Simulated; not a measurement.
# A hole started on a pair of Br atoms pulled together in CsBr (Pm-3m)

Aim: find out whether an added hole stays on a pair of Br atoms pulled together in CsBr (Pm-3m) by distorting the lattice there, how its energy compares with the band edge, and how the answer depends on the level of theory. The model is a cell of 54 host atoms.

Main program and level: unnamed code; plane-wave PAW DFT, PBE0 form with 0.336 exact exchange; relaxation of all atoms of a supercell at fixed charge in a uniform background; PAW set soft_1.

In doubt: the hybrid run may have settled on a false gap or state, so the values of those runs are not to be relied on; a hybrid run on one k-point, which bears on gaps, levels and energies.

## 1. Set-up

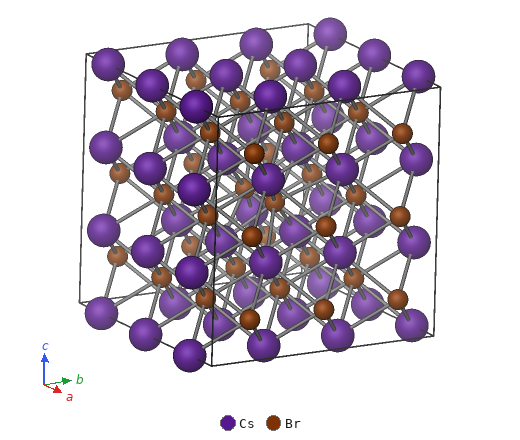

The cell as given, slightly off an axis (caesium purple, bromine brown). Some periodic images of atoms are drawn too.

The cell holds 54 atoms: 27 Cs and 27 Br. Its edges and angles: a = 13.159 Å, b = 13.159 Å, c = 13.159 Å, α = 90.0°, β = 90.0°, γ = 90.0°. It derives from CsBr (space group Pm-3m). Nearest the centre at fractional (0.333, 0.500, 0.500): Br10 at 1.47 Å, Br28 at 1.47 Å, Cs35 at 3.10 Å, Cs29 at 3.10 Å, Cs33 at 3.10 Å, Cs27 at 3.10 Å, Br8 at 4.90 Å, Br4 at 4.90 Å. The cell carries charge +1.

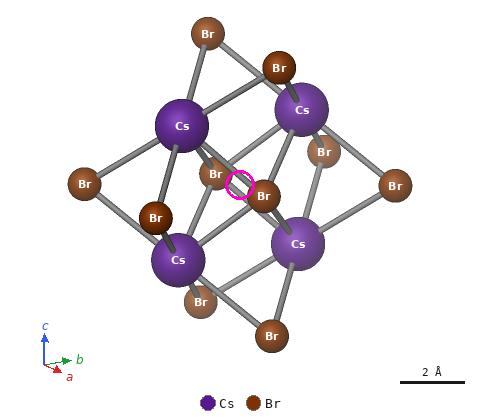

The atoms within 5 Å of the centre. A ring marks the centre wherever it is empty.

Screening for the image-charge correction: ε∞ = 2.98, ε0 = 12.13, from a response run on this crystal (DFPT, PBEsol) at that run's own cell.

The cell's shortest repeat is 13.2 Å.

The centre named in tables marks the trial (a pair of Br atoms pulled together), and distances without another origin count from it. The distances above are those of the displaced start.

## 2. Relaxation with the hole, PBE0 (α = 0.336)

Semilocal functionals spread an added carrier through self-interaction, so the relaxation is made with exact exchange mixed in. Its share α is set to 1/ε∞ of the host. A carrier doesn't trap itself from the perfect lattice, where equivalent sites compete, so the atoms around the trial site start displaced and the spin starts there. The total moment is locked to that of one carrier.

Input file qp1_M1_trap.hrelax/input.yaml:

```yaml
crystal:
  lattice:
    - [13.15894057, 0.0, 0.0]
    - [0.0, 13.15894057, 0.0]
    - [0.0, 0.0, 13.15894057]
  atoms:
    - { symbol: Cs, position: [0.0, 0.0, 0.0] }
    - { symbol: Br, position: [0.166667, 0.166667, 0.166667] }
    - { symbol: Cs, position: [0.0, 0.0, 0.333333] }
    - { symbol: Br, position: [0.166667, 0.166667, 0.5] }
    - { symbol: Cs, position: [0.0, 0.0, 0.666667] }
    - { symbol: Br, position: [0.166667, 0.166667, 0.833333] }
    - { symbol: Cs, position: [0.0, 0.333333, 0.0] }
    - { symbol: Br, position: [0.166667, 0.5, 0.166667] }
    - { symbol: Cs, position: [0.0, 0.333333, 0.333333] }
    - { symbol: Br, position: [0.22161, 0.5, 0.5], spin: 0.5 }
    - { symbol: Cs, position: [0.0, 0.333333, 0.666667] }
    - { symbol: Br, position: [0.166667, 0.5, 0.833333] }
    - { symbol: Cs, position: [0.0, 0.666667, 0.0] }
    - { symbol: Br, position: [0.166667, 0.833333, 0.166667] }
    - { symbol: Cs, position: [0.0, 0.666667, 0.333333] }
    - { symbol: Br, position: [0.166667, 0.833333, 0.5] }
    - { symbol: Cs, position: [0.0, 0.666667, 0.666667] }
    - { symbol: Br, position: [0.166667, 0.833333, 0.833333] }
    - { symbol: Cs, position: [0.333333, 0.0, 0.0] }
    - { symbol: Br, position: [0.5, 0.166667, 0.166667] }
    - { symbol: Cs, position: [0.333333, 0.0, 0.333333] }
    - { symbol: Br, position: [0.5, 0.166667, 0.5] }
    - { symbol: Cs, position: [0.333333, 0.0, 0.666667] }
    - { symbol: Br, position: [0.5, 0.166667, 0.833333] }
    - { symbol: Cs, position: [0.333333, 0.333333, 0.0] }
    - { symbol: Br, position: [0.5, 0.5, 0.166667] }
    - { symbol: Cs, position: [0.333333, 0.333333, 0.333333] }
    - { symbol: Br, position: [0.445056, 0.5, 0.5], spin: 0.5 }
    - { symbol: Cs, position: [0.333333, 0.333333, 0.666667] }
    - { symbol: Br, position: [0.5, 0.5, 0.833333] }
    - { symbol: Cs, position: [0.333333, 0.666667, 0.0] }
    - { symbol: Br, position: [0.5, 0.833333, 0.166667] }
    - { symbol: Cs, position: [0.333333, 0.666667, 0.333333] }
    - { symbol: Br, position: [0.5, 0.833333, 0.5] }
    - { symbol: Cs, position: [0.333333, 0.666667, 0.666667] }
    - { symbol: Br, position: [0.5, 0.833333, 0.833333] }
    - { symbol: Cs, position: [0.666667, 0.0, 0.0] }
    - { symbol: Br, position: [0.833333, 0.166667, 0.166667] }
    - { symbol: Cs, position: [0.666667, 0.0, 0.333333] }
    - { symbol: Br, position: [0.833333, 0.166667, 0.5] }
    - { symbol: Cs, position: [0.666667, 0.0, 0.666667] }
    - { symbol: Br, position: [0.833333, 0.166667, 0.833333] }
    - { symbol: Cs, position: [0.666667, 0.333333, 0.0] }
    - { symbol: Br, position: [0.833333, 0.5, 0.166667] }
    - { symbol: Cs, position: [0.666667, 0.333333, 0.333333] }
    - { symbol: Br, position: [0.833333, 0.5, 0.5] }
    - { symbol: Cs, position: [0.666667, 0.333333, 0.666667] }
    - { symbol: Br, position: [0.833333, 0.5, 0.833333] }
    - { symbol: Cs, position: [0.666667, 0.666667, 0.0] }
    - { symbol: Br, position: [0.833333, 0.833333, 0.166667] }
    - { symbol: Cs, position: [0.666667, 0.666667, 0.333333] }
    - { symbol: Br, position: [0.833333, 0.833333, 0.5] }
    - { symbol: Cs, position: [0.666667, 0.666667, 0.666667] }
    - { symbol: Br, position: [0.833333, 0.833333, 0.833333] }
  host:
    repeats: [3, 3, 3]
    atoms:
      - { symbol: Cs, position: [0.0, 0.0, 0.0] }
      - { symbol: Br, position: [0.5, 0.5, 0.5] }
total_charge: 1
basis:
  ecutwfc: 420
  xc_grid: 2
hamiltonian:
  xc: { preset: pbe0, exx: 0.336 }
  pseudopotentials: { kind: paw, paw: { folder: soft_1 } }
kpoints:
  mp_grid: { grid: [1, 1, 1] }
magnetization:
  spin_polarized: true
  initial_magnetization: 1
  spin_locking: { lock_magnetization: hard }
scf:
  occupations: { method: fixed }
  max_iter: 100
output:
  forces: true
  charged_corrections:
    epsilon: 2.98
    static_epsilon: 12.13
    defect_position: [0.333333, 0.5, 0.5]
relax:
  f_tol: 0.03
  max_steps: 45
  random_displacement: { amplitude: 0.02, seed: 6292 }
checkpoint:
  write: "../qp1_M1_trap.hrelax.run"
  compress: false
  write_wavefunctions: true
  write_every: 100000
```

On the command line:

```
$ dft run input.yaml --threads 4 --pin off --max-ram 17899MiB --backend cpu --events-out ev --progress --plain --runs-dir out
```

Numbers of over 12 decimals in the logs are rounded to 6 here.

The log of the run:

```text
[... repeated set-up lines and file paths are left out, and long positions are rounded to six places ...]
Engine: dft, aarch64-unknown-linux-gnu
Pseudopotentials: kind: paw
Pseudopotential: Cs, paw, valence charge 9, recommended cutoff 420 eV (normal), soft_1/Cs.paw
Pseudopotential: Br, paw, valence charge 7, recommended cutoff 420 eV (normal), soft_1/Br.paw
Functional definition: unnamed
  parameter a_1 = 0.336
  exchange = (1 - a_1)*pbe_x + a_1*exact_x
  correlation = pbe_c
davidson cushion auto → on  (no smearing: the cushion is to keep the highest requested band from converging to the state above it; pin scf.eigensolver.cushion to override)
Crystal: 54 atoms, lattice volume = 2278.572 Å³
Basis set: ecut = 420 eV, 44395 PW (Γ), exchange–correlation on 180×180×180 points (8 copies of the dense FFT grid, shifted against one another)
Bands: 270, of which v1, the nominal top of the filled ones, is band 216 counted from 1 (215 counted from 0)
Symmetry: 1 space group operations
k-points: 1
Non-local potential: Cs, projectors of the file, l = 0: 3, l = 1: 2, l = 2: 2, l = 3: 2
Non-local potential: Br, projectors of the file, l = 0: 2, l = 1: 2, l = 2: 2
PAW form: soft (Blöchl's): semilocal exchange-correlation on the pseudo side does not see the compensation charge
PAW frozen core: Cs, regenerated for the run's functional, and the local potential with it (the file was generated under x = pbe(κ = 0.804, μ = 0.219515), c = pbe(β = 0.066725))
PAW frozen core: Br, regenerated for the run's functional, and the local potential with it (the file was generated under x = pbe(κ = 0.804, μ = 0.219515), c = pbe(β = 0.066725))
PAW one-centre angular grid: Cs, 194 points (default); XC on 64 Gauss nodes
PAW one-centre angular grid: Br, 110 points (default); XC on 64 Gauss nodes
Initial density: superposition of atomic densities (chi_scale 0.1, normalization cell, long waves kept (reshape's long-wave potential 0.07 eV rms))
Starting moments: Σ|m| = 1 μB on 2 of 54 sites
Initial wavefunctions: pseudopotential atomic-orbital guess
Functional: x = pbe(κ = 0.804, μ = 0.219515), c = pbe(β = 0.066725), warm-up for x = 0.664 pbe(κ = 0.804, μ = 0.219515) + 0.336 exact, c = pbe(β = 0.066725)
iter 1 solved again at ethr=8.10e-3 eV; its pass at ethr=1.00e-1 eV (dr2=3.49e1 eV) is discarded
SCF iter   1: F=—  HF=-228371.154412 eV  |F-HF|=—  |Δ(HF+E_count)|=         —  Δρ=1.41e-2 (↑1.39e-2 ↓1.41e-2)  dr2=3.65e1  dr2_m=5.11e-2  M=1.000 μB ∫|m|=1.053 μB  β_m=0.30  ethr=8.10e-3  ⟨swp⟩=14.0  Hψ=3480  notcnv=0
preconditioner: auto → none  [insulator: Δε(μ)=1.181 eV  Ē_g=10.400 eV  n_scr=340 (ndim 8)  ℏωp=15.1 eV  f_vac=0.001]
SCF iter   2: F=—  HF=-228358.933364 eV  |F-HF|=—  |Δ(HF+E_count)|=    1.22e1  Δρ=6.54e-3 (↑6.10e-3 ↓6.54e-3)  dr2=5.93e0  dr2_m=3.73e-2  M=1.000 μB ∫|m|=1.083 μB  β_m=0.37  ethr=8.10e-3  ⟨swp⟩=7.0  Hψ=1402  notcnv=0
SCF iter   3: F=—  HF=-228358.340817 eV  |F-HF|=—  |Δ(HF+E_count)|=   5.93e-1  Δρ=3.99e-3 (↑2.58e-3 ↓3.99e-3)  dr2=2.70e0  dr2_m=3.84e-2  M=1.000 μB ∫|m|=1.086 μB  β_m=0.32  ethr=1.38e-3  ⟨swp⟩=9.0  Hψ=1824  notcnv=0  defer=2
SCF iter   4: F=—  HF=-228357.756936 eV  |F-HF|=—  |Δ(HF+E_count)|=   5.84e-1  Δρ=2.75e-3 (↑1.80e-3 ↓2.75e-3)  dr2=6.83e-1  dr2_m=2.53e-2  M=1.000 μB ∫|m|=1.074 μB  β_m=0.66  ethr=6.26e-4  ⟨swp⟩=6.5  Hψ=1398  notcnv=0
SCF iter   5: F=—  HF=-228358.822329 eV  |F-HF|=—  |Δ(HF+E_count)|=    1.07e0  Δρ=7.17e-3 (↑7.51e-4 ↓7.17e-3)  dr2=5.84e0  dr2_m=2.30e-1  M=1.000 μB ∫|m|=1.181 μB  β_m=0.48  ethr=1.59e-4  ⟨swp⟩=12.0  Hψ=1758  notcnv=0  defer=2  recentre
SCF iter   6: F=—  HF=-228358.248664 eV  |F-HF|=—  |Δ(HF+E_count)|=   5.74e-1  Δρ=6.26e-3 (↑6.11e-4 ↓6.26e-3)  dr2=4.70e0  dr2_m=1.88e-1  M=1.000 μB ∫|m|=1.167 μB  β_m=0.30  ethr=1.59e-4  ⟨swp⟩=6.0  Hψ=1472  notcnv=0  defer=2
SCF iter   7: F=—  HF=-228358.127194 eV  |F-HF|=—  |Δ(HF+E_count)|=   1.21e-1  Δρ=5.41e-3 (↑4.72e-4 ↓5.41e-3)  dr2=3.31e0  dr2_m=1.40e-1  M=1.000 μB ∫|m|=1.168 μB  β_m=0.22  ethr=1.59e-4  ⟨swp⟩=3.5  Hψ=1199  notcnv=0  defer=1
SCF iter   8: F=—  HF=-228357.929003 eV  |F-HF|=—  |Δ(HF+E_count)|=   1.98e-1  Δρ=4.99e-3 (↑4.13e-4 ↓4.99e-3)  dr2=2.68e0  dr2_m=1.23e-1  M=1.000 μB ∫|m|=1.156 μB  β_m=0.57  ethr=1.59e-4  ⟨swp⟩=4.0  Hψ=1216  notcnv=0
SCF iter   9: F=—  HF=-228357.844160 eV  |F-HF|=—  |Δ(HF+E_count)|=   8.48e-2  Δρ=3.73e-3 (↑3.10e-4 ↓3.73e-3)  dr2=1.49e0  dr2_m=7.00e-2  M=1.000 μB ∫|m|=1.122 μB  β_m=0.22  ethr=1.59e-4  ⟨swp⟩=3.0  Hψ=1202  notcnv=0
SCF iter  10: F=—  HF=-228357.830555 eV  |F-HF|=—  |Δ(HF+E_count)|=   1.36e-2  Δρ=1.23e-3 (↑3.42e-4 ↓1.23e-3)  dr2=2.30e-1  dr2_m=5.85e-3  M=1.000 μB ∫|m|=1.084 μB  β_m=0.47  ethr=1.59e-4  ⟨swp⟩=5.0  Hψ=1293  notcnv=0  defer=3
SCF iter  11: F=—  HF=-228357.954911 eV  |F-HF|=—  |Δ(HF+E_count)|=   1.24e-1  Δρ=2.44e-3 (↑2.25e-4 ↓2.44e-3)  dr2=6.93e-1  dr2_m=2.80e-2  M=1.000 μB ∫|m|=1.100 μB  β_m=0.47  ethr=5.34e-5  ⟨swp⟩=7.0  Hψ=1526  notcnv=0  defer=2  recentre
SCF iter  12: F=—  HF=-228357.834145 eV  |F-HF|=—  |Δ(HF+E_count)|=   1.21e-1  Δρ=1.65e-3 (↑1.58e-4 ↓1.65e-3)  dr2=2.67e-1  dr2_m=1.40e-2  M=1.000 μB ∫|m|=1.090 μB  β_m=0.64  ethr=5.34e-5  ⟨swp⟩=4.5  Hψ=1366  notcnv=0
SCF iter  13: F=—  HF=-228357.823874 eV  |F-HF|=—  |Δ(HF+E_count)|=   1.03e-2  Δρ=1.22e-3 (↑1.17e-4 ↓1.22e-3)  dr2=1.54e-1  dr2_m=7.73e-3  M=1.000 μB ∫|m|=1.087 μB  β_m=0.66  ethr=5.34e-5  ⟨swp⟩=2.0  Hψ=1188  notcnv=0
SCF iter  14: F=—  HF=-228357.838367 eV  |F-HF|=—  |Δ(HF+E_count)|=   1.45e-2  Δρ=4.03e-3 (↑5.27e-5 ↓4.03e-3)  dr2=1.71e0  dr2_m=8.42e-2  M=1.000 μB ∫|m|=1.128 μB  β_m=0.46  ethr=3.58e-5  ⟨swp⟩=4.0  Hψ=1247  notcnv=0  defer=1  recentre
SCF iter  15: F=—  HF=-228357.812537 eV  |F-HF|=—  |Δ(HF+E_count)|=   2.58e-2  Δρ=4.00e-4 (↑5.17e-5 ↓4.00e-4)  dr2=1.80e-2  dr2_m=7.54e-4  M=1.000 μB ∫|m|=1.083 μB  β_m=0.34  ethr=3.58e-5  ⟨swp⟩=2.0  Hψ=1188  notcnv=0
SCF iter  16: F=—  HF=-228357.818393 eV  |F-HF|=—  |Δ(HF+E_count)|=   5.86e-3  Δρ=1.22e-3 (↑4.33e-5 ↓1.22e-3)  dr2=1.51e-1  dr2_m=7.92e-3  M=1.000 μB ∫|m|=1.086 μB  β_m=0.42  ethr=4.18e-6  ⟨swp⟩=5.0  Hψ=1414  notcnv=0  recentre
SCF iter  17: F=—  HF=-228357.828749 eV  |F-HF|=—  |Δ(HF+E_count)|=   1.04e-2  Δρ=3.19e-3 (↑6.35e-5 ↓3.19e-3)  dr2=1.09e0  dr2_m=5.20e-2  M=1.000 μB ∫|m|=1.108 μB  β_m=0.26  ethr=4.18e-6  ⟨swp⟩=7.0  Hψ=1488  notcnv=0
SCF iter  18: F=—  HF=-228357.812517 eV  |F-HF|=—  |Δ(HF+E_count)|=   1.62e-2  Δρ=5.64e-4 (↑4.42e-5 ↓5.64e-4)  dr2=3.21e-2  dr2_m=1.74e-3  M=1.000 μB ∫|m|=1.083 μB  β_m=0.22  ethr=4.18e-6  ⟨swp⟩=4.0  Hψ=1370  notcnv=0
[...]
hybrid outer 2: dexx = +7.912e-6 eV, tail = 1.28e-7 eV, Δε = 3.63e-3 eV (about 7.94e-5 eV left of the loop's levels), ΔF = 1.54e-2 eV/Å (tail 1.20e-3)
this state was not tested for a lower state beside it, because the functional holds exact exchange (a hybrid, or Hartree-Fock), whose exchange loop this test does not read (fock_operator); [...]
relax step   1: F+E_penalty+E_count = -228571.73298422 eV  Δ(F+E_penalty+E_count) = +0.000e0 eV  max|allowed force component| = 5.959e-1 eV/Å  Δτ_max = 0.0000 Å  (41 SCF iters, accepted)
[... the SCF cycles and remarks between the steps are left out from here to the last step ...]
relax step   2: F+E_penalty+E_count = -228572.24684629 eV  Δ(F+E_penalty+E_count) = -5.139e-1 eV  max|allowed force component| = 1.586e-1 eV/Å  Δτ_max = 0.1949 Å  (11 SCF iters, dr2 threshold 2.22e-5 eV, accepted)
relax step   3: F+E_penalty+E_count = -228572.30195013 eV  Δ(F+E_penalty+E_count) = -5.510e-2 eV  max|allowed force component| = 1.772e-2 eV/Å  Δτ_max = 0.0791 Å  (11 SCF iters, dr2 threshold 1.57e-6 eV, accepted)
iter 1 solved again at ethr=2.36e-11 eV; its pass at ethr=1.00e-1 eV (dr2=1.02e-7 eV) is discarded
SCF iter   1: F=—  HF=-228572.301950 eV  |F-HF|=—  |Δ(HF+E_count)|=         —  Δρ=8.79e-7 (↑8.64e-7 ↓8.79e-7)  dr2=1.13e-7  dr2_m=1.25e-9  M=1.000 μB ∫|m|=1.127 μB  β_m=0.30  ethr=2.36e-11  ⟨swp⟩=14.5  Hψ=2768  notcnv=0
SCF iter   2: F=-228572.301950 eV  HF=-228572.301950 eV  |F-HF|=8.38e-9  |Δ(HF+E_count)|=   2.92e-8  Δρ=4.92e-7 (↑4.92e-7 ↓4.90e-7)  dr2=1.69e-8  dr2_m=6.11e-10  M=1.000 μB ∫|m|=1.127 μB  ethr=2.36e-11  ⟨swp⟩=8.5  Hψ=1470  notcnv=0  defer=2
SCF 9 converged in 2 iterations: F = -228572.301950 eV  dr2 = 1.69e-8
  Residual-converged pass: ⟨swp⟩=2.0  Hψ=1062  notcnv=0  max |occ|·‖R‖ = 4.5e-6 eV (tolerance 6.7e-6 eV)  dr2=1.63e-8  dr2_m=6.12e-10  dr2_onsite=9.90e-10  max |Δocc| = 0.0e0
hybrid outer 1: dexx = +8.766e-9 eV, tail = 3.72e-8 eV
SCF iter   1: F=—  HF=-228572.301950 eV  |F-HF|=—  |Δ(HF+E_count)|=         —  Δρ=4.66e-7 (↑4.66e-7 ↓4.55e-7)  dr2=1.02e-8  dr2_m=5.87e-10  M=1.000 μB ∫|m|=1.127 μB  β_m=0.30  ethr=4.31e-11  ⟨swp⟩=9.0  Hψ=1258  notcnv=0
SCF iter   2: F=-228572.301950 eV  HF=-228572.301950 eV  |F-HF|=8.15e-10  |Δ(HF+E_count)|=  1.75e-10  Δρ=3.01e-7 (↑3.01e-7 ↓2.89e-7)  dr2=2.79e-9  dr2_m=2.89e-10  M=1.000 μB ∫|m|=1.127 μB  ethr=2.35e-12  ⟨swp⟩=10.0  Hψ=1567  notcnv=0  defer=2
SCF 10 converged in 2 iterations: F = -228572.301950 eV  dr2 = 2.79e-9
  Residual-converged pass: ⟨swp⟩=2.0  Hψ=958  notcnv=0  max |occ|·‖R‖ = 2.3e-6 eV (tolerance 2.6e-6 eV)  dr2=2.75e-9  dr2_m=2.90e-10  dr2_onsite=4.53e-10  max |Δocc| = 0.0e0
hybrid outer 2: dexx = +1.252e-9 eV, tail = 7.09e-9 eV, Δε = 1.32e-5 eV (about 1.47e-5 eV left of the loop's levels), ΔF = 1.39e-4 eV/Å (tail 8.96e-4)
this state was not tested for a lower state beside it, because the functional holds exact exchange (a hybrid, or Hartree-Fock), whose exchange loop this test does not read (fock_operator); [...]
relax step   4: F+E_penalty+E_count = -228572.30195025 eV  Δ(F+E_penalty+E_count) = -1.146e-7 eV  max|allowed force component| = 1.793e-2 eV/Å  Δτ_max = 0.0000 Å  (4 SCF iters, accepted)
hybrid SCF converged: 2 outer / 4 inner (+0 warm-up), last move |dexx| = 1.25e-9 eV, tail = 7.09e-9 eV
Magnetization: 1.0000 μB (216.0000 up, 215.0000 down)
Absolute magnetization: 1.1136 μB (∫|ρ↑−ρ↓|, with the PAW one-centre terms)
Spin contamination: 0.0053 ħ² per cell (⟨S²⟩ above its minimum at these occupations)
Per-site moments (μB) at R_I (Å): [(-7.443945960557362e-7, 1.553462), (-1.6294216993930193e-5, 1.491155), (8.430487793667813e-7, 1.560558), [... 51 left out ...]
Free energy (F): -228572.301950 eV
Harris-Foulkes:  -228572.301950 eV  (|F-HF|=8.15e-10)
Internal energy: -228572.301950 eV  (E = F + TS)
E sigma→0 (E₀):  -228572.301950 eV
Fermi energy:    0.977746 (↑ 0.977623, ↓ 0.977746) eV
--- Per-component energies (eV) ---
  E_band       = -2733.454511
  E_kinetic    = 7436.253199
  E_local      = -11296.434892  (includes V_loc(G=0)·N_el)
  E_nonlocal   = 1993.266346
  E_hartree    = 3554.747262
  E_xc         = -7018.677194
  E_vxc        = -4645.675613  (∫ρ·V_xc dr)
  E_exx        = -1305.331141  (= α·E_x^exact, valence–valence)
  E_paw        = -201162.548558  (= ΣΔE_a)
  E_vpaw       = -719.695675  (= ΣTr[D̂ρ^β])
  E_aug_tail   = -0.000125  (compensation charges beyond the density's cutoff)
  E_ewald      = -20755.199472
  E_core_change = -18.377378  (= ΣΔE_core)
  E_smearing   = -0.000000  (= −TS)
  E_closure    = 0.000000  (closes the sum)
  E_deformation_potential = 10.666245  (in the stress; not in F)
  Σ components = -228572.301950   (vs F -228572.301950, Δ=-2.91e-11)
--- Forces (eV/Å), atoms counted from 1 ---
  atom   1  Cs     0.01219198    -0.00528831     0.00245756
  atom   2  Br    -0.00506968    -0.00325606    -0.01352264
  [... 1 atom left out ...]
  atom   4  Br    -0.00668936    -0.00888087    -0.00166067
  [... 3 atoms left out ...]
  atom   8  Br    -0.00376499     0.00353363    -0.00301818
  [... 1 atom left out ...]
  atom  10  Br     0.01221362     0.00478163    -0.00158666
  [... 1 atom left out ...]
  atom  12  Br    -0.00612340    -0.00323683     0.00525699
  [... 3 atoms left out ...]
  atom  16  Br    -0.00326478     0.00413903    -0.00796700
  [... 10 atoms left out ...]
  atom  27  Cs    -0.00103377    -0.00456328    -0.00010597
  atom  28  Br    -0.01027309     0.00056701    -0.00531085
  atom  29  Cs    -0.00070722    -0.00812357     0.00071070
  [... 3 atoms left out ...]
  atom  33  Cs     0.00272381     0.00376741     0.00548634
  [... 1 atom left out ...]
  atom  35  Cs     0.00458041     0.00209733     0.00361747
  [... 19 atoms left out ...]
  max |Σ_I F_I| component: 8.42e-5 eV/Å
--- Charged-cell corrections in eV (Makov–Payne, q = +1.000 e, ε = 12.130) ---
  F (periodic)     = -228572.301950  (uncorrected; the corrections below are reported, never added to it)
  E_corr1          = +0.127981  (monopole, q²α_M/2εL)
  F Makov-Payne    = -228572.173969  (F + E_corr1; no measured alignment; for a localised charge, not one spread in a band: unchecked)
  no potential alignment in this run, which stands beside a crystal: run the host's input off dft write-host-input, and read the two finished runs by dft place-levels (neither reads a slab, a wire or a sheet, whose cell leaves a vacuum)
--- Band table (eV) ---
  k-point 0 ↑: bands = ["-20.7247", "-20.7064", "-20.7052", "-20.6952", [... 237 left out ...] "9.5605", "9.5699", "9.5762", "9.5777"]
  k-point 0 ↓: bands = ["-20.7242", "-20.7059", "-20.7046", "-20.6947", [... 237 left out ...] "9.5649", "9.5699", "9.5762", "9.5778"]
  guard bands above this table: 25 of the run's 270 bands. The solve was not asked for them (output.publish_guard_bands: true or output.eigenvalues: true publishes all)
--- Relaxed structure (4 steps of the walk, 4 accepted, 0 SCFs on fresh bases) ---
  F+E_penalty+E_count = -228572.30195025 eV   max|allowed force component| = 1.793e-2 eV/Å
  atoms:
    - { symbol: Cs, position: [-0.001651, 0.000588, -0.000213] }
    - { symbol: Br, position: [0.165303, 0.164907, 0.165568] }
    [... 1 atom left out ...]
    - { symbol: Br, position: [0.165686, 0.171521, 0.500264] }
    [... 3 atoms left out ...]
    - { symbol: Br, position: [0.164956, 0.499831, 0.170994] }
    [... 1 atom left out ...]
    - { symbol: Br, position: [0.223927, 0.499622, 0.500073] }
    [... 1 atom left out ...]
    - { symbol: Br, position: [0.165166, 0.500404, 0.828550] }
    [... 3 atoms left out ...]
    - { symbol: Br, position: [0.165360, 0.828712, 0.500542] }
    [... 10 atoms left out ...]
    - { symbol: Cs, position: [0.333196, 0.319146, 0.318831] }
    - { symbol: Br, position: [0.441035, 0.500059, 0.500346] }
    - { symbol: Cs, position: [0.333232, 0.318990, 0.681568] }
    [... 3 atoms left out ...]
    - { symbol: Cs, position: [0.332920, 0.680845, 0.318394] }
    [... 1 atom left out ...]
    - { symbol: Cs, position: [0.332681, 0.681190, 0.680922] }
    [... 19 atoms left out ...]
```

Elapsed: 34 min, on 4 threads of Arm Neoverse V1, shared host; peak memory 5.7 GiB.

[end of part 1 of 3]

[Logs are printed without paths, hosts, clocks, repeated set-up lines and the standing remarks that a program may print on its own settings, such as how far it seeks lower states.]

[Hosts, paths, dates, database ids (printed as entryN), source tags and the programs' standing remarks are cut or masked in the printed files.]

[For some hosts the program warned that the k-mesh of the response run may be too coarse for force constants and the static dielectric constant; such warnings are not shown here.]
